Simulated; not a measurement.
**Single-point calculation of CH2Br (charge −1)**

The run: single-point calculation of CH2Br, charge −1. Method and program: RKS r2SCAN-D4/def2-TZVPPD.

The geometry comes from this level: PBE0-D4/def2-TZVPD.

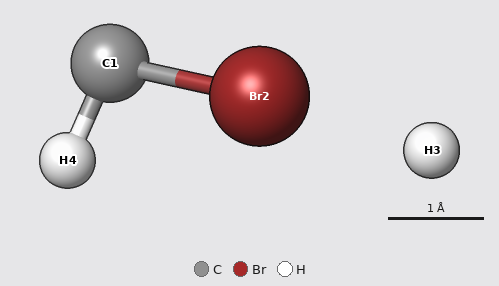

Fig. 1: The structure as given in the input (ball-and-stick view, seen at a tilt; atoms are numbered from 1 in the order of the input).

Summary:

```tsv
quantity	value
outcome	converged
total energy	−71110.5072 eV
mean-field energy	−71110.4927 eV
dispersion energy	−0.0145 eV
SCF solution under orbital rotations	stable
hardware	2 threads of Arm Neoverse V2, 95 GiB of memory available, shared host
wall time	2.3 s (CPU time 4.1 s)
peak memory	0.13 GiB
```

The input:
```yaml
crystal:
  periodic: [false, false, false]
  atoms:
    - {symbol: C, position_ang: [-0.308595, -0.195108, -0.141437]}
    - {symbol: Br, position_ang: [-0.232372, 1.196823, 1.094645]}
    - {symbol: H, position_ang: [1.030151, 2.753138, 1.233083]}
    - {symbol: H, position_ang: [0.376628, -0.931314, 0.341735]}
basis:
  gaussian: {orbitals: "def2-TZVPPD.json"}
total_charge: -1
hamiltonian: {xc: r2scan, dispersion: d4}
```

Command:
```bash
dft run in.yaml --threads 2 --pin off --events-out ev --progress --plain --max-ram 4352MiB
```

What the program printed:
```
Functional definition: r2SCAN
  name "r2SCAN"
  cite "Furness, Kaplan, Ning, Perdew & Sun, J. Phys. Chem. Lett. 11, 8208 (2020) doi:10.1021/acs.jpclett.0c02405"
  cite "Furness, Kaplan, Ning, Perdew & Sun, J. Phys. Chem. Lett. 11, 9248 (2020) doi:10.1021/acs.jpclett.0c03077"
  parent r2scan
  parameter k0 = 0.174
  parameter k1 = 0.065
  parameter a1 = 4.9479
  exchange = r2scan_x(k0 = k0, k1 = k1, a1 = a1)
  correlation = r2scan_c
712 factors; their error is unknown
mean field evaluation 1: about -71102.2337 eV, gradient 5.7e1 eV
mean field evaluation 2: about -71073.0085 eV, gradient 1.1e2 eV
mean field evaluation 4: about -71108.0972 eV, gradient 2.5e1 eV
mean field evaluation 8: about -71110.5039 eV, gradient 1.1e-1 eV
mean field evaluation 16: about -71110.4927 eV, gradient 1.7e-3 eV
mean field -71110.49270862 eV, -2613.2624066185 hartree, gradient 6.8e-5 eV, S^2 0.000000; 0 other end points of the search recorded, 0 dependent functions left out
reference -71110.49272930 eV, -2613.2624073786 hartree; 22, 22 occupied and 106, 106 virtual orbitals, 712 factors
Total energy: -71110.50718453 eV, -2613.2629385985 hartree
```
